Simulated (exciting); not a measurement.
# LuPd (Pm-3m) in exciting: equation of state

Aim: energy against volume of LuPd in PBEsol, for its equilibrium volume and stiffness.

All numbers are computed with exciting sodium; they aren't measurements. Logs are shortened: lines on timing, memory, paths and dates and some standing lists are left out, and cuts for length are marked.

## Step 1: The crystal as given

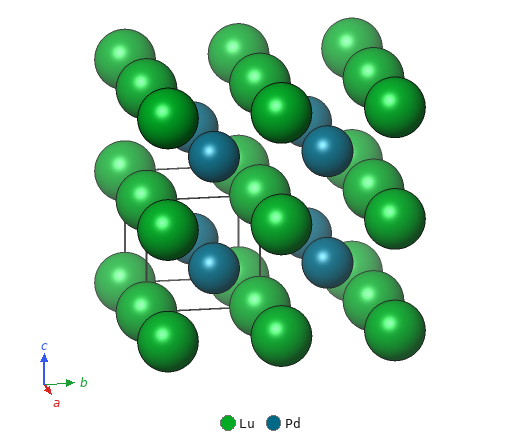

The structure, seen slightly off an axis (lutetium green, palladium blue).

## Step 2: Equation of state, PBEsol, 18.72 Å³/atom (volume scaled by 0.94)

input.xml

```xml
<input>
  <title>LuPd</title>
  <structure speciespath="./" tshift="false">
    <crystal scale="1">
      <basevect>6.321675409248 0.000000000000 0.000000000000</basevect>
      <basevect>0.000000000000 6.321675409248 0.000000000000</basevect>
      <basevect>0.000000000000 0.000000000000 6.321675409248</basevect>
    </crystal>
    <species speciesfile="Lu.xml" rmt="2.3">
      <atom coord="0.000000000000 0.000000000000 0.000000000000"/>
    </species>
    <species speciesfile="Pd.xml" rmt="2.3">
      <atom coord="0.500000000000 0.500000000000 0.500000000000"/>
    </species>
  </structure>
  <groundstate do="fromscratch" ngridk="8 8 8" rgkmax="9" gmaxvr="14" lmaxapw="10" lmaxmat="10" lmaxvr="8" xctype="GGA_PBE_SOL" stype="Fermi Dirac" swidth="0.00183747" nempty="14" ValenceRelativity="iora*" epsengy="1e-05" epspot="1e-05" maxscl="60" outputlevel="normal"/>
</input>
```

Potentials or basis: all-electron LAPW+lo, shipped species files, valence relativity iora*.

The run is started by

```sh
> OMP_NUM_THREADS=1 exciting_smp
```

INFO.OUT:

```text
================================================================================
EXCITING SODIUM started
[... 10 lines left out ...]

 Lattice vectors (cartesian) :
      6.3216754092      0.0000000000      0.0000000000
      0.0000000000      6.3216754092      0.0000000000
      0.0000000000      0.0000000000      6.3216754092

 Reciprocal lattice vectors (cartesian) :
      0.9939114080      0.0000000000      0.0000000000
      0.0000000000      0.9939114080      0.0000000000
      0.0000000000      0.0000000000      0.9939114080

 Unit cell volume                           :     252.6367808244
 Brillouin zone volume                      :       0.9818452113

 Species :    1 (Lu)
     parameters loaded from                 :    Lu.xml
     name                                   :    lutetium
     nuclear charge                         :     -71.00000000
     electronic charge                      :      71.00000000
     atomic mass                            :  318945.32950000
     muffin-tin radius                      :       2.30000000
     # of radial points in muffin-tin       :     450

     atomic positions (lattice) :
       1 :   0.00000000  0.00000000  0.00000000

 Species :    2 (Pd)
     parameters loaded from                 :    Pd.xml
     name                                   :    palladium
     nuclear charge                         :     -46.00000000
     electronic charge                      :      46.00000000
     atomic mass                            :  193991.79260000
     muffin-tin radius                      :       2.30000000
     # of radial points in muffin-tin       :     350

     atomic positions (lattice) :
       1 :   0.50000000  0.50000000  0.50000000

 Total number of atoms per unit cell        :       2

 Spin treatment                             :    spin-unpolarised

 Number of Bravais lattice symmetries       :      48
 Number of crystal symmetries               :      48

 k-point grid                               :       8    8    8
 Total number of k-points                   :      35
 k-point set is reduced with crystal symmetries

 R^MT_min * |G+k|_max (rgkmax)              :       9.00000000
 Species with R^MT_min                      :       1 (Lu)
 Maximum |G+k| for APW functions            :       3.91304348
 Maximum |G| for potential and density      :      14.00000000

 G-vector grid sizes                        :      30    30    30
 Total number of G-vectors                  :   11753

 Maximum angular momentum used for
     APW functions                          :      10
     computing H and O matrix elements      :      10
     potential and density                  :       8
     inner part of muffin-tin               :       2

 Total nuclear charge                       :    -117.00000000
 Total electronic charge                    :     117.00000000
 Total core charge                          :      74.00000000
 Total valence charge                       :      43.00000000

 Number of empty states                     :      14
 Total number of valence states             :      36

 Maximum Hamiltonian size                   :     313
 Maximum number of plane-waves              :     280
 Total number of local-orbitals             :      33

 Exchange-correlation type                  :      22
[... 23 lines left out ...]
+ SCF iteration number :    1                                                  +
++++++++++++++++++++++++++++++++++++++++++++++++++++++++++++++++++++++++++++++++
 Total energy                               :    -19585.94397392
 _______________________________________________________________
 Fermi energy                               :         0.42643542
 Kinetic energy                             :     21533.61529569
 Coulomb energy                             :    -40681.24348368
 Exchange energy                            :      -430.77375615
 Correlation energy                         :        -7.54202978

 DOS at Fermi energy (states/Ha/cell)       :        34.83505382

 Electron charges :
     core                                   :        74.00000000
     core leakage                           :         0.00002716
     valence                                :        43.00000000
     interstitial                           :         5.29822492
     charge in muffin-tin spheres :
                  atom     1    Lu          :        68.73528472
                  atom     2    Pd          :        42.96649036
     total charge in muffin-tins            :       111.70177508
     total charge                           :       117.00000000
[... 406 lines left out ...]
 Electron charges :
     core                                   :        74.00000000
     core leakage                           :         0.00002631
     valence                                :        43.00000000
     interstitial                           :         4.32411159
     charge in muffin-tin spheres :
                  atom     1    Lu          :        68.31631086
                  atom     2    Pd          :        44.35957755
     total charge in muffin-tins            :       112.67588841
     total charge                           :       117.00000000

 RMS change in effective potential (target) :  0.145930E-09  ( 0.100000E-04)
 Absolute change in total energy   (target) :  0.117700E-06  ( 0.100000E-04)
 Charge distance                   (target) :  0.267405E-10  ( 0.100000E-04)

++++++++++++++++++++++++++++++++++++++++++++++++++++++++++++++++++++++++++++++++
| Convergency criteria checked for the last 2 iterations                       +
| Convergence targets achieved. Performing final SCF iteration                 +
++++++++++++++++++++++++++++++++++++++++++++++++++++++++++++++++++++++++++++++++
 Total energy                               :    -19621.36858635
 _______________________________________________________________
 Fermi energy                               :         0.38890179
 Kinetic energy                             :     21515.73324433
 Coulomb energy                             :    -40697.52860299
 Exchange energy                            :      -432.02413756
 Correlation energy                         :        -7.54909013

 DOS at Fermi energy (states/Ha/cell)       :        44.78756999

 Electron charges :
     core                                   :        74.00000000
     core leakage                           :         0.00002631
     valence                                :        43.00000000
     interstitial                           :         4.32411159
     charge in muffin-tin spheres :
                  atom     1    Lu          :        68.31631086
                  atom     2    Pd          :        44.35957755
     total charge in muffin-tins            :       112.67588841
     total charge                           :       117.00000000

++++++++++++++++++++++++++++++++++++++++++++++++++++++++++++++++++++++++++++++++
[... 12 lines left out ...]
| EXCITING SODIUM stopped                                                      =
================================================================================
```

Wall time 84 s (1 thread of Arm Neoverse V1, shared host); peak memory 0.13 GiB.

Results:

```yaml
Free_energy: -533924.6525 eV
Band_gap_on_the_k_mesh: none (metal or under the smearing width)
All_electrons_inside_the_program's_atomic_spheres: Lu 68.32; Pd 44.36 (radii Lu 2.3, Pd 2.3 bohr)
```

Caveat: the log's total energy holds no entropy term; the free energy is that total less TS from the occupations.

## Step 3: Equation of state, PBEsol, 19.12 Å³/atom (volume scaled by 0.96)

Edit input.xml of step 2 so:

```diff
@@ -4,5 +4,5 @@
     <crystal scale="1">
-      <basevect>6.321675409248 0.000000000000 0.000000000000</basevect>
-      <basevect>0.000000000000 6.321675409248 0.000000000000</basevect>
-      <basevect>0.000000000000 0.000000000000 6.321675409248</basevect>
+      <basevect>6.366195716840 0.000000000000 0.000000000000</basevect>
+      <basevect>0.000000000000 6.366195716840 0.000000000000</basevect>
+      <basevect>0.000000000000 0.000000000000 6.366195716840</basevect>
     </crystal>
```

Potentials or basis: all-electron LAPW+lo, shipped species files, valence relativity iora*.

The run is started by

```sh
> OMP_NUM_THREADS=1 exciting_smp
```

It took 86 s on 1 thread of Arm Neoverse V1, shared host; peak memory 0.13 GiB.

It converged, with:

| Quantity | Value |
| --- | --- |
| Free energy | -533924.6709 eV |
| Band gap on the k mesh | none (metal or under the smearing width) |
| All electrons inside the program's atomic spheres | Lu 68.30; Pd 44.34 (radii Lu 2.3, Pd 2.3 bohr) |

Caveat: the log's total energy holds no entropy term; the free energy is that total less TS from the occupations.

## Step 4: Equation of state, PBEsol, 19.51 Å³/atom (volume scaled by 0.98)

Edit input.xml of step 3 so:

```diff
@@ -4,5 +4,5 @@
     <crystal scale="1">
-      <basevect>6.366195716840 0.000000000000 0.000000000000</basevect>
-      <basevect>0.000000000000 6.366195716840 0.000000000000</basevect>
-      <basevect>0.000000000000 0.000000000000 6.366195716840</basevect>
+      <basevect>6.410101902370 0.000000000000 0.000000000000</basevect>
+      <basevect>0.000000000000 6.410101902370 0.000000000000</basevect>
+      <basevect>0.000000000000 0.000000000000 6.410101902370</basevect>
     </crystal>
```

The run is started by

```sh
> OMP_NUM_THREADS=1 exciting_smp
```

It took 88 s on 1 thread of Arm Neoverse V1, shared host; peak memory 0.13 GiB.

It converged, with:

- Free energy: -533924.6766 eV
- Band gap on the k mesh: none (metal or under the smearing width)
- All electrons inside the program's atomic spheres: Lu 68.28; Pd 44.33 (radii Lu 2.3, Pd 2.3 bohr)

Caveat: the log's total energy holds no entropy term; the free energy is that total less TS from the occupations.

(Part 1 of 2 ends here.)
